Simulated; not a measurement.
**Single-point calculation of LaTaN2O**

System: LaTaN2O (20 atoms in the cell).
Method: DFT PBE+U, scalar-relativistic, plane waves, PAW, Ueff = 4 eV on O p, no spin polarisation.

The structure derives from a Materials Project entry. It belongs to a series of runs on one base structure; here: the perfect crystal in a cell of 20 atoms.

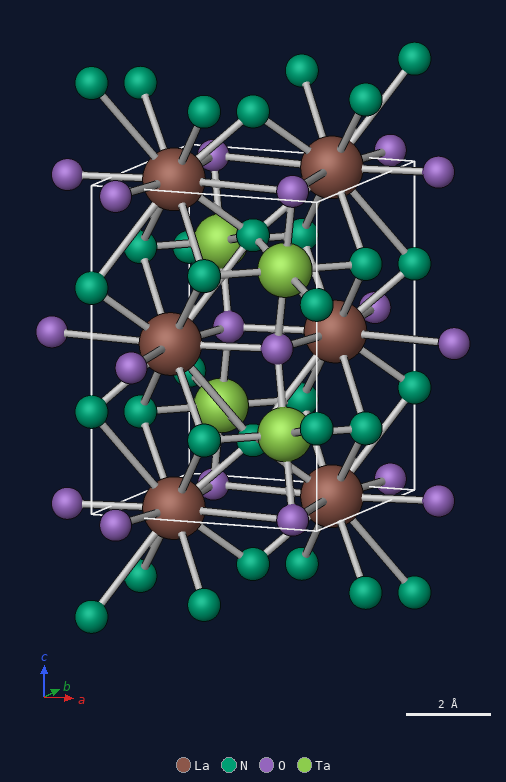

Fig. 1: The structure as given in the input (ball-and-stick view of the cell of the calculation, seen slightly off an axis; bonded neighbours outside the cell are drawn too). An atom can appear more than once, as a periodic image.

### Input
```yaml
crystal:
  lattice:
    - [0.0129366614, 4.0290645029, 4.1526483303]
    - [0.0129366614, -4.0290645029, 4.1526483303]
    - [7.9690376991, 0.0, -0.0246706201]
  atoms:
    - { symbol: La, position: [0.2553819081, 0.2553819081, 0.9999890062] }
    - { symbol: La, position: [0.7553819081, 0.7553819081, 0.4999890062] }
    - { symbol: La, position: [0.2446180919, 0.2446180919, 0.5000109938] }
    - { symbol: La, position: [0.7446180919, 0.7446180919, 1.09938e-05] }
    - { symbol: "N", position: [0.5000450397, 0.9999549603, 0.25] }
    - { symbol: "N", position: [4.50397e-05, 0.4999549603, 0.75] }
    - { symbol: "N", position: [3.69119e-05, 3.69119e-05, 0.3117387686] }
    - { symbol: "N", position: [0.5000369119, 0.5000369119, 0.8117387686] }
    - { symbol: "N", position: [0.9999549603, 0.5000450397, 0.25] }
    - { symbol: "N", position: [0.4999549603, 4.50397e-05, 0.75] }
    - { symbol: "N", position: [0.4999630881, 0.4999630881, 0.1882612314] }
    - { symbol: "N", position: [0.9999630881, 0.9999630881, 0.6882612314] }
    - { symbol: O, position: [0.6890199141, 0.3109800859, 0.5] }
    - { symbol: O, position: [0.1890199141, 0.8109800859, 0.0] }
    - { symbol: O, position: [0.3109800859, 0.6890199141, 0.5] }
    - { symbol: O, position: [0.8109800859, 0.1890199141, 0.0] }
    - { symbol: Ta, position: [0.75, 0.25, 0.75] }
    - { symbol: Ta, position: [0.25, 0.75, 0.25] }
    - { symbol: Ta, position: [0.25, 0.75, 0.75] }
    - { symbol: Ta, position: [0.75, 0.25, 0.25] }
basis:
  ecutwfc: 420
  xc_grid: 2
kpoints:
  mp_grid: { grid: [3, 3, 2], shift: [0.0, 0.0, 0.0] }
hamiltonian:
  xc: pbe
  hubbard: { sites: [{ species: O, l: p, u_eff: 4.0 }] }
scf:
  occupations: { method: gaussian, width: 0.02 }
output:
  forces: true
  stress: true
  eigenvalues: true
  write_density: true
  write_potential: true
  elf: true
  volumetric_format: npy
```

Machine: 8 threads of Arm Neoverse V1, 24 GiB of memory available, shared host.

Run as:
```bash
dft run input.yaml --threads 8 --pin off --max-ram 14336MiB --backend cpu --events-out ev --progress --plain --runs-dir out
```

### Output
```
La: projections on atomic orbitals take those of the free atom [Kr 4d10] 4f0 5s2 5p6 5d1 6s2, of charge +0.00 (hamiltonian.pseudopotentials.projection_atoms); the dataset's partial waves leave at most 1.9e-5 of an orbital's norm unspanned inside its sphere
N: projections on atomic orbitals take those of the free atom [He] 2s2 2p3, of charge +0.00 (hamiltonian.pseudopotentials.projection_atoms); the dataset's partial waves leave at most 9.3e-9 of an orbital's norm unspanned inside its sphere
O: projections on atomic orbitals take those of the free atom [He] 2s2 2p4, of charge +0.00 (hamiltonian.pseudopotentials.projection_atoms); the dataset's partial waves leave at most 1.9e-8 of an orbital's norm unspanned inside its sphere
Ta: projections on atomic orbitals take those of the free atom [Kr 4d10 4f14] 5s2 5p6 5d3 6s2, of charge +0.00 (hamiltonian.pseudopotentials.projection_atoms); the dataset's partial waves leave at most 6.0e-5 of an orbital's norm unspanned inside its sphere
Engine: dft, aarch64-unknown-linux-gnu
Pseudopotentials: kind: paw
Pseudopotential: La, paw, valence charge 11, recommended cutoff 420 eV (normal), La.paw
Pseudopotential: N, paw, valence charge 5, recommended cutoff 420 eV (normal), N.paw
Pseudopotential: O, paw, valence charge 6, recommended cutoff 420 eV (normal), O.paw
Pseudopotential: Ta, paw, valence charge 13, recommended cutoff 420 eV (normal), Ta.paw
Functional definition: PBE
  parameter kappa = 0.804
  parameter beta = 0.06672455060314922
  exchange = pbe_x(kappa = kappa, mu = beta*pi^2/3)
  correlation = pbe_c(beta = beta)
Crystal: 20 atoms, lattice volume = 266.667 Å³
Basis set: ecut = 420 eV, 5255 PW (Γ), exchange–correlation on 80×80×108 points (8 copies of the dense FFT grid, shifted against one another)
Bands: 100, of which v1, the nominal top of the filled ones, is band 80 counted from 1 (79 counted from 0)
Symmetry: 8 space group operations
Space group: C2/m (ITA 12), of the structure as read, at distance tolerance 6.4e-5 Å
k-points: 8 of 18
Non-local potential: La, projectors of the file, l = 0: 3, l = 1: 2, l = 2: 2, l = 3: 3
Non-local potential: N, projectors of the file, l = 0: 2, l = 1: 2, l = 2: 1
Non-local potential: O, projectors of the file, l = 0: 2, l = 1: 2, l = 2: 1
Non-local potential: Ta, projectors of the file, l = 0: 3, l = 1: 2, l = 2: 2, l = 3: 1
PAW form: soft (Blöchl's): semilocal exchange-correlation on the pseudo side does not see the compensation charge
PAW one-centre angular grid: La, 590 points (default); XC on 64 Gauss nodes
PAW one-centre angular grid: N, 110 points (default); XC on 64 Gauss nodes
PAW one-centre angular grid: O, 110 points (default); XC on 64 Gauss nodes
PAW one-centre angular grid: Ta, 590 points (default); XC on 64 Gauss nodes
Initial density: superposition of atomic densities (chi_scale 0.1, normalization cell, long waves of neutral atoms under a Hubbard term (reshape's long-wave potential 0.00 eV rms, cloud 2.78 Å wide))
Initial wavefunctions: pseudopotential atomic-orbital guess
Functional: x = pbe(κ = 0.804, μ = 0.2195149727645171), c = pbe(β = 0.06672455060314922)
SCF iter   1: F=—  HF=-70100.355380 eV  |F-HF|=—  |Δ(HF+E_count)|=         —  Δρ=1.01e-1  dr2=3.99e1  ethr=3.10e-3  ⟨swp⟩=4.4  Hψ=3033  notcnv=0
preconditioner: auto → Resta (q_TF=auto, 2.506 Å⁻¹)  ε∞=6.7  [insulator: Δε(μ)=2.111 eV  Ē_g=10.446 eV  σ=0.020 eV  W_gap=1.00  n_scr=66 (ndim 8)  ℏωp=24.9 eV  f_vac=0.000  D(μ)=0.00/eV (n_scr^D=0)  ε∞_Penn≈6.7]
SCF iter   2: F=—  HF=-70092.889605 eV  |F-HF|=—  |Δ(HF+E_count)|=    7.47e0  Δρ=4.54e-2  dr2=3.78e0  ethr=3.10e-3  ⟨swp⟩=5.0  Hψ=1885  notcnv=0  defer=119
SCF iter   3: F=—  HF=-70092.732791 eV  |F-HF|=—  |Δ(HF+E_count)|=   1.57e-1  Δρ=2.09e-2  dr2=1.07e0  ethr=2.36e-3  ⟨swp⟩=3.9  Hψ=1304  notcnv=0  defer=119
SCF iter   4: F=—  HF=-70092.760507 eV  |F-HF|=—  |Δ(HF+E_count)|=   2.77e-2  Δρ=3.81e-3  dr2=4.23e-2  ethr=6.66e-4  ⟨swp⟩=4.5  Hψ=1278  notcnv=0  defer=120
SCF iter   5: F=—  HF=-70092.767882 eV  |F-HF|=—  |Δ(HF+E_count)|=   7.38e-3  Δρ=1.21e-3  dr2=4.88e-3  ethr=2.64e-5  ⟨swp⟩=4.6  Hψ=1582  notcnv=0  defer=118
SCF iter   6: F=—  HF=-70092.769429 eV  |F-HF|=—  |Δ(HF+E_count)|=   1.55e-3  Δρ=8.90e-4  dr2=2.31e-3  ethr=3.05e-6  ⟨swp⟩=2.0  Hψ=1226  notcnv=0  defer=118
SCF iter   7: F=—  HF=-70092.769021 eV  |F-HF|=—  |Δ(HF+E_count)|=   4.08e-4  Δρ=1.78e-4  dr2=7.91e-5  ethr=1.44e-6  ⟨swp⟩=2.0  Hψ=1024  notcnv=0  defer=118
SCF iter   8: F=—  HF=-70092.769033 eV  |F-HF|=—  |Δ(HF+E_count)|=   1.13e-5  Δρ=6.00e-5  dr2=9.48e-6  ethr=4.94e-8  ⟨swp⟩=2.0  Hψ=1211  notcnv=0  defer=118
SCF iter   9: F=—  HF=-70092.769034 eV  |F-HF|=—  |Δ(HF+E_count)|=   1.77e-6  Δρ=4.22e-5  dr2=4.29e-6  ethr=5.92e-9  ⟨swp⟩=2.0  Hψ=1209  notcnv=0  defer=118
SCF iter  10: F=—  HF=-70092.769034 eV  |F-HF|=—  |Δ(HF+E_count)|=   6.62e-7  Δρ=7.53e-6  dr2=1.53e-7  ethr=2.68e-9  ⟨swp⟩=2.0  Hψ=1162  notcnv=0  defer=118
SCF iter  11: F=-70092.769034 eV  HF=-70092.769034 eV  |F-HF|=7.68e-9  |Δ(HF+E_count)|=   9.96e-8  Δρ=2.82e-6  dr2=2.27e-8  ethr=6.25e-11  ⟨swp⟩=23.5  Hψ=7874  notcnv=0
SCF 1 converged in 11 iterations: F = -70092.769034 eV  dr2 = 2.27e-8
  greatest PAW one-centre occupation: 0.999 electrons in one spin orbital (limit 2), on the Ta atom at site 19 (counted from 0), in its partial waves of l = 0
```

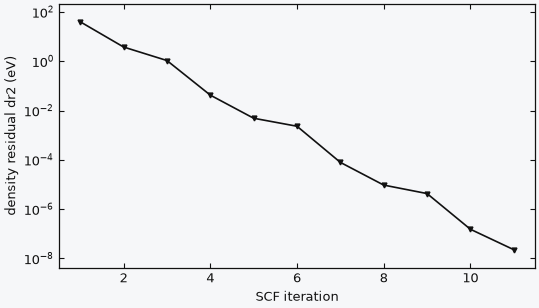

Fig. 2: Convergence of the self-consistent field: density residual dr2 against the SCF iteration. The residual falls at every step.

```
SCF converged after 11 iterations
Free energy (F): -70092.769034 eV
Harris-Foulkes:  -70092.769034 eV  (|F-HF|=7.68e-9)
Internal energy: -70092.769034 eV  (E = F + TS)
E sigma→0 (E₀):  -70092.769034 eV
Fermi energy:    13.967669 eV
--- Per-component energies (eV) ---
  E_band       = -423.764863
  E_kinetic    = 3970.060816
  E_local      = -6491.223882  (includes V_loc(G=0)·N_el)
  E_nonlocal   = 997.942765
  E_hartree    = 2265.262102
  E_xc         = -2210.924485
  E_vxc        = -2399.041886  (∫ρ·V_xc dr)
  E_hubbard    = 6.582879  (on-site DFT+U / exact-exchange correction)
  E_vhub       = -26.947999  (the Hubbard potential's part of the band-sum identity)
  E_paw        = -56904.954781  (= ΣΔE_a)
  E_vpaw       = -1005.093369  (= ΣTr[D̂ρ^β])
  E_aug_tail   = 0.011555  (compensation charges beyond the density's cutoff)
  E_ewald      = -11725.526003
  E_smearing   = -0.000000  (= −TS)
  E_closure    = -0.000000  (closes the sum)
  Σ components = -70092.769034   (vs F -70092.769034, Δ=0.00e0)
--- Forces (eV/Å), atoms counted from 1 ---
  atom   1  La     0.00008644    -0.00000000     0.01523694
  atom   2  La     0.00008644    -0.00000000     0.01523694
  atom   3  La    -0.00008644     0.00000000    -0.01523694
  atom   4  La    -0.00008644     0.00000000    -0.01523694
  atom   5  N     -0.00000000    -0.00012044     0.00000000
  atom   6  N     -0.00000000    -0.00012044     0.00000000
  atom   7  N      0.01523993    -0.00000000    -0.00016856
  atom   8  N      0.01523993    -0.00000000    -0.00016856
  atom   9  N      0.00000000     0.00012044    -0.00000000
  atom  10  N      0.00000000     0.00012044    -0.00000000
  atom  11  N     -0.01523993     0.00000000     0.00016856
  atom  12  N     -0.01523993     0.00000000     0.00016856
  atom  13  O     -0.00000000    -0.01227131     0.00000000
  atom  14  O     -0.00000000    -0.01227131     0.00000000
  atom  15  O      0.00000000     0.01227131    -0.00000000
  atom  16  O      0.00000000     0.01227131    -0.00000000
  atom  17  Ta     0.00000000     0.00000000     0.00000000
  atom  18  Ta     0.00000000     0.00000000     0.00000000
  atom  19  Ta     0.00000000    -0.00000000     0.00000000
  atom  20  Ta     0.00000000    -0.00000000     0.00000000
  max |Σ_I F_I| component: 4.34e-19 eV/Å
--- Stress (GPa, compression-positive) ---
        0.024130       0.000000      -0.000628
        0.000000       0.103671      -0.000000
       -0.000628      -0.000000       0.059072
  P = ⅓ Tr σ = 0.0623 GPa (0.623 kbar)
--- Band table (eV; the first three rows and the last of 8) ---
  k-point 0: bands = ["-54.6985", "-54.6963", "-54.6871", "-54.6863", "-21.4470", "-21.4361", "-21.3922", "-21.3856", "-21.1772", "-21.1672", "-21.1630", "-21.1559", "-21.1321", "-21.1314", "-21.1258", "-21.1255", "-18.0080", "-17.9558", "-17.9384", "-17.9027", "-4.9969", "-4.8215", "-4.2172", "-3.9361", "-3.0205", "-2.4745", "-2.3175", "-2.1934", "-2.1539", "-2.0690", "-1.7621", "-1.7445", "-1.6853", "-1.5604", "-1.5427", "-1.4895", "-0.0801", "0.5676", "0.8078", "1.2087", "1.2220", "1.5155", "1.9896", "2.2368", "6.3054", "6.3677", "8.0112", "8.1039", "8.2357", "8.2941", "8.3577", "8.6811", "8.8285", "8.9266", "8.9655", "8.9683", "9.1308", "9.1863", "9.2103", "9.2618", "9.4315", "9.9131", "9.9338", "10.5031", "10.5182", "10.7605", "11.0019", "11.3150", "11.3266", "11.7389", "11.7716", "12.0280", "12.4402", "12.8482", "13.0148", "13.1385", "13.3429", "13.3939", "13.5580", "13.5810", "14.3573", "14.3968", "14.6024", "14.7086", "15.5134", "16.0789", "16.1810", "16.5351", "16.5759", "16.5809", "16.6720", "16.7011", "16.7209", "16.7716", "16.8136", "16.8501", "16.9235", "16.9282", "16.9421", "16.9442"]
  k-point 1: bands = ["-54.6923", "-54.6923", "-54.6911", "-54.6911", "-21.4204", "-21.4204", "-21.4114", "-21.4114", "-21.1723", "-21.1723", "-21.1593", "-21.1593", "-21.1289", "-21.1289", "-21.1286", "-21.1286", "-17.9819", "-17.9819", "-17.9207", "-17.9207", "-4.6184", "-4.6184", "-4.4021", "-4.4021", "-2.5999", "-2.5999", "-2.3245", "-2.3245", "-2.1787", "-2.1787", "-1.7922", "-1.7922", "-1.7149", "-1.7149", "-1.5576", "-1.5576", "0.5026", "0.5026", "0.8412", "0.8412", "1.6005", "1.6005", "1.9054", "1.9054", "7.5054", "7.5054", "7.6039", "7.6039", "8.2422", "8.2422", "8.4163", "8.4163", "8.5897", "8.5897", "8.7701", "8.7701", "8.8281", "8.8281", "9.2815", "9.2815", "9.3594", "9.3594", "10.8271", "10.8271", "10.9682", "10.9682", "11.1610", "11.1610", "11.1744", "11.1744", "11.7103", "11.7103", "12.2657", "12.2657", "13.2216", "13.2216", "13.3416", "13.3416", "13.5261", "13.5261", "14.3547", "14.3547", "15.4468", "15.4468", "15.5699", "15.5699", "16.2663", "16.2663", "16.5128", "16.5128", "16.6321", "16.6321", "16.7496", "16.7496", "16.8206", "16.8206", "16.9397", "16.9397", "16.9436", "16.9436"]
  k-point 2: bands = ["-54.6973", "-54.6962", "-54.6869", "-54.6865", "-21.4437", "-21.4383", "-21.3903", "-21.3870", "-21.1666", "-21.1570", "-21.1557", "-21.1486", "-21.1442", "-21.1399", "-21.1361", "-21.1335", "-17.9872", "-17.9541", "-17.9442", "-17.9189", "-5.0399", "-4.9804", "-4.1849", "-4.0976", "-2.7653", "-2.3974", "-2.3795", "-2.2828", "-2.2374", "-2.0086", "-1.6934", "-1.6850", "-1.6209", "-1.5650", "-1.4085", "-1.3228", "0.4156", "0.7485", "1.0449", "1.1237", "1.1587", "1.2885", "1.4350", "1.7972", "6.3373", "6.3869", "7.7516", "7.8433", "8.2188", "8.2489", "8.5930", "8.7562", "8.9575", "9.0442", "9.1743", "9.2619", "9.2929", "9.3210", "9.6006", "9.6089", "9.7895", "10.0402", "10.1896", "10.3498", "10.6714", "10.7065", "10.9848", "11.1652", "11.4346", "11.4387", "11.4542", "11.7442", "11.7512", "11.7600", "12.2018", "12.2326", "12.5883", "12.8297", "13.0615", "13.3138", "15.1219", "15.3651", "15.6409", "15.7503", "16.0203", "16.1892", "16.3398", "16.4350", "16.5903", "16.6402", "16.6612", "16.6937", "16.7090", "16.7382", "16.7791", "16.8372", "16.8759", "16.8814", "16.8950", "16.9266"]
  k-point 7: bands = ["-54.6912", "-54.6912", "-54.6909", "-54.6909", "-21.4155", "-21.4155", "-21.4147", "-21.4147", "-21.1647", "-21.1647", "-21.1637", "-21.1637", "-21.1382", "-21.1382", "-21.1261", "-21.1261", "-17.9570", "-17.9570", "-17.9447", "-17.9447", "-4.8191", "-4.8191", "-4.6014", "-4.6014", "-2.2344", "-2.2344", "-1.9956", "-1.9956", "-1.9734", "-1.9734", "-1.7974", "-1.7974", "-1.7626", "-1.7626", "-1.6496", "-1.6496", "0.5070", "0.5070", "1.0012", "1.0012", "1.5690", "1.5690", "1.6385", "1.6385", "7.4902", "7.4902", "7.5376", "7.5376", "8.0151", "8.0151", "8.1090", "8.1090", "8.3647", "8.3647", "8.4956", "8.4956", "8.7171", "8.7171", "9.4998", "9.4998", "9.9940", "9.9940", "10.4804", "10.4804", "10.9822", "10.9822", "11.3298", "11.3298", "11.5449", "11.5449", "11.9234", "11.9234", "12.0856", "12.0856", "12.4717", "12.4717", "12.6529", "12.6529", "12.6879", "12.6879", "15.2503", "15.2503", "16.0511", "16.0511", "16.1591", "16.1591", "16.4956", "16.4956", "16.6572", "16.6572", "16.6875", "16.6875", "16.7958", "16.7958", "16.8608", "16.8608", "16.8610", "16.8610", "16.9136", "16.9136"]
Occupation matrices written to [file]
```

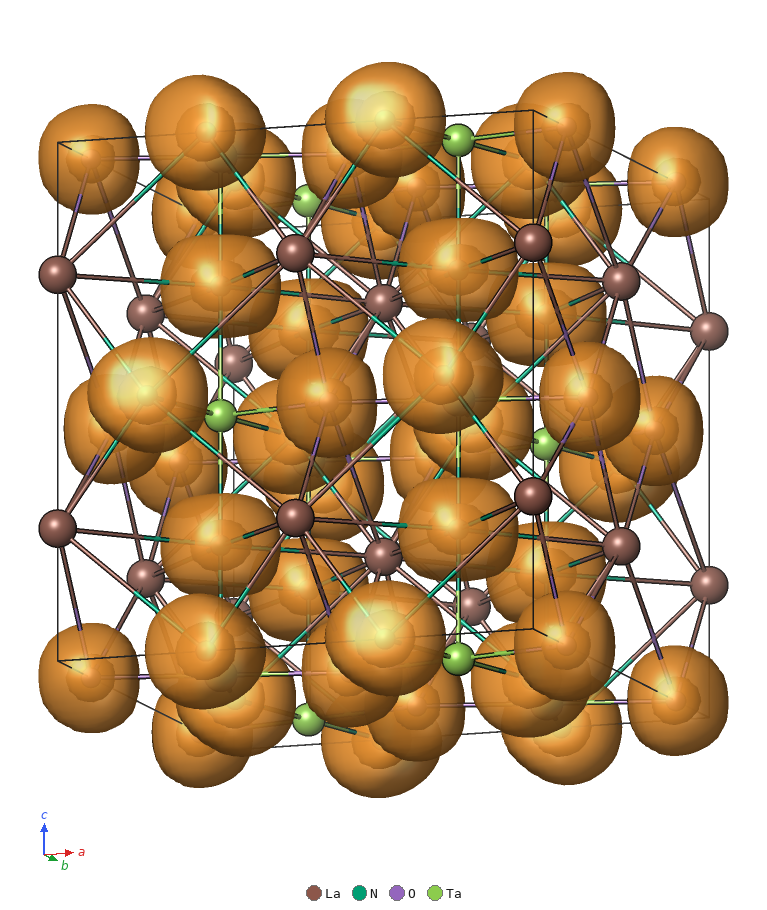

Fig. 3: Isosurface of the ELF at 0.7 (orange), seen at an oblique angle. Core shells and regions of very low density are left out. Sticks mark near contacts. The outline is the cell set on symmetry axes. Profiles from the grid: Ta–O (2.05 Å): the ELF peaks at about 0.85 in the valence shell of O, 0.6 Å from its nucleus, and drops to about 0.20 between the two atoms. Ta–N (2.07 Å): the ELF peaks at about 0.85 in the valence shell of N, 0.6 Å from its nucleus, and drops to about 0.25 between the two atoms. The fields are those of the smooth PAW valence density.

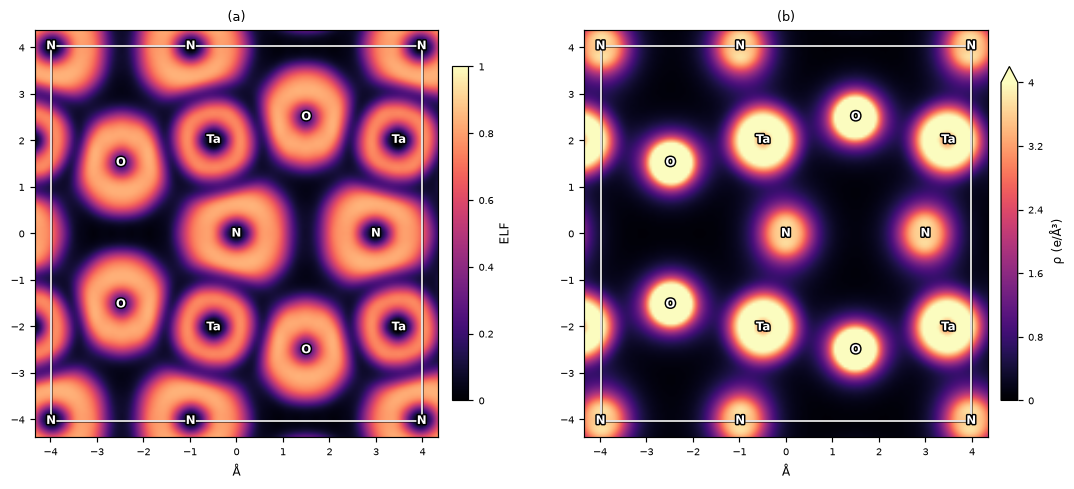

Fig. 4: (a) ELF; (b) valence charge density (pseudo) on the (001) plane of the conventional cell. Atoms in the plane: N, O and Ta. Ta–O (2.05 Å): ρ at the midpoint is about 0.73 e/Å³; the ELF peaks at about 0.85 in the valence shell of O, 0.6 Å from its nucleus, and drops to about 0.20 between the two atoms. Ta–N (2.07 Å): the density is about 0.79 e/Å³ at the midpoint; the ELF peaks at about 0.85 in the valence shell of N, 0.6 Å from its nucleus, and drops to about 0.25 between the two atoms. Away from the nuclei the density in this plane falls to 0.06 e/Å³ at its lowest. The strong features right at Ta lie inside the PAW spheres (semicore, d or f shells) and say nothing about bonding.

### Summary

| quantity | value |
| --- | --- |
| outcome | converged |
| space group (tolerance 0.01 Å) | Fmmm (69) |
| electrons treated | 160 |
| free energy | −70092.7690 eV |
| Fermi energy | 13.968 eV |
| gap on the k-point mesh | 0.77 eV |
| pressure | 0.06 GPa |
| largest force (length of the vector) | 0.015 eV/Å |
| wall time | 4.7 s (CPU time 34 s) |
| peak memory | 1.4 GiB |

### Remarks

Spin–orbit coupling is left out, which matters for Ta.
